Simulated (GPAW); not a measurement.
Consider Cu2Se (Berzelianite, F-43m).

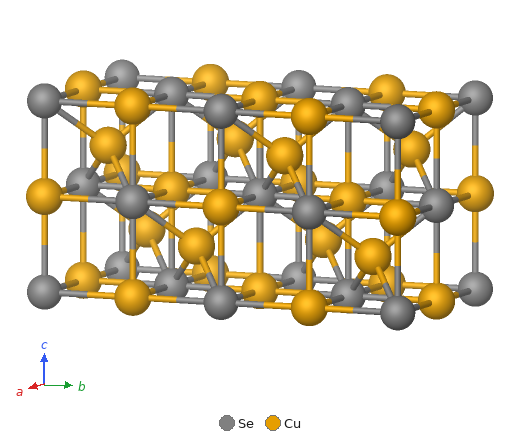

The structure (selenium grey, copper orange). 1×2×1 conventional cells are drawn. Some periodic images of atoms are drawn too.

```
Se Cu
1.0
     0.00000    2.92000    2.92000
     2.92000    0.00000    2.92000
     2.92000    2.92000    0.00000
Se Cu
1 2
Cartesian
  0.0000 0.0000 0.0000
  2.9200 2.9200 2.9200
  4.3800 4.3800 4.3800
```

Absorber: atom 1, with 4 Cu at 2.53 Å and 6 Cu at 2.92 Å (10-fold, site symmetry -43m). Method: GPAW, PBE, excited-electron core hole (neutral cell), 18-atom cell with 7.2 Å between holes, 3×3×3 k points, dipole transitions, Gaussian full width 2.33 eV up to 4 eV, rising linearly to 3.5 eV at 25 eV.

The database entry behind the starting cell is an old determination (1945), so it need not match the best structure at ambient conditions.

Question: Predict the near-edge structure at the Se K edge.

Main maxima up to 30 eV above the zero (height): 3.8 eV (1.97), 14.4 eV (1.01) and 23.4 eV (1.05). A K edge sees empty p states on the absorber. 

The Se K spectrum (energy from the lowest empty level; intensity scaled to a mean of 1 over the first 20 eV):

```
E (eV)  intensity
  -2.0       0.02
  -0.5       0.33
   1.0       1.07
   2.5       1.67
   4.0       1.96
   5.5       1.48
   7.0       0.98
   8.5       0.50
  10.0       0.42
  11.5       0.66
  13.0       0.89
  14.5       1.01
  16.0       0.90
  17.5       0.77
  19.0       0.77
  20.5       0.86
  22.0       0.99
  23.5       1.05
  25.0       0.98
  26.5       0.88
  28.0       0.92
  29.5       1.05
  31.0       1.04
```

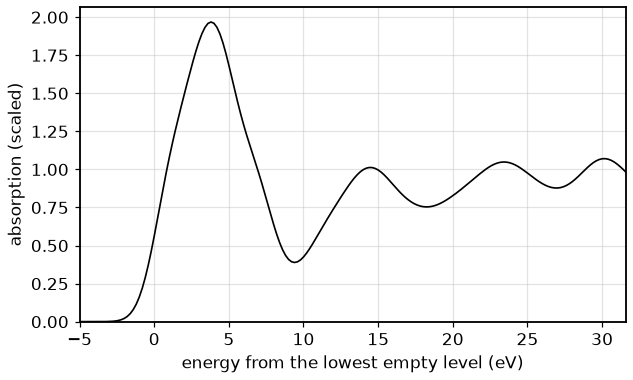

The Se K edge.

The script folds with a Gaussian, whereas the core hole's own line is a Lorentzian, so the onset is too steep and the first peak too high. The unit cell's mesh shows no gap over 0.35 eV. That is right for a metallic compound; for a small-gap or correlated insulator it would be the fault of the functional or of the assumed magnetic order, and the hole would be screened too well. The mesh is coarse (0.35 Å⁻¹ between points), so small maxima may be mesh ripples. Lifetime broadening is put in by hand, and intensities beyond about 20 eV depend on it and on the partial waves. The structure is a published determination, not relaxed.

Measured cost of the runs behind these results (GPAW, PBE, Cu2Se, cutoff 430 eV), all on 4 MPI ranks of Arm Neoverse V2, shared host:

| run | atoms | k-mesh | spectrum's k-mesh | empty bands | core hole | wall time |
| --- | --- | --- | --- | --- | --- | --- |
| SCF | 3 | 7×7×7 | – | – | – | 4 s |
| core-level spectrum | 18 | 3×3×3 | 3×3×3 | 180 | XCH | 3.6 min |

[Banner, clock and machine lines of the logs are left out without a mark of their own.]

[Logs are printed without paths, hosts, clocks, repeated set-up lines and the standing remarks that a program may print on its own settings, such as how far it seeks lower states.]

[Hosts, paths, dates, database ids (printed as entryN), source tags and the programs' standing remarks are cut or masked in the printed files.]

[Lists of maxima count a maximum above −3 eV only where it reaches 4 % of the highest in the window and stands out from its surroundings by 2 % of it (1.5 % where it reaches 55 %); shoulders and weaker maxima are passed over, and of the rest the first, up to two pre-edge ones and the few strongest are named.]
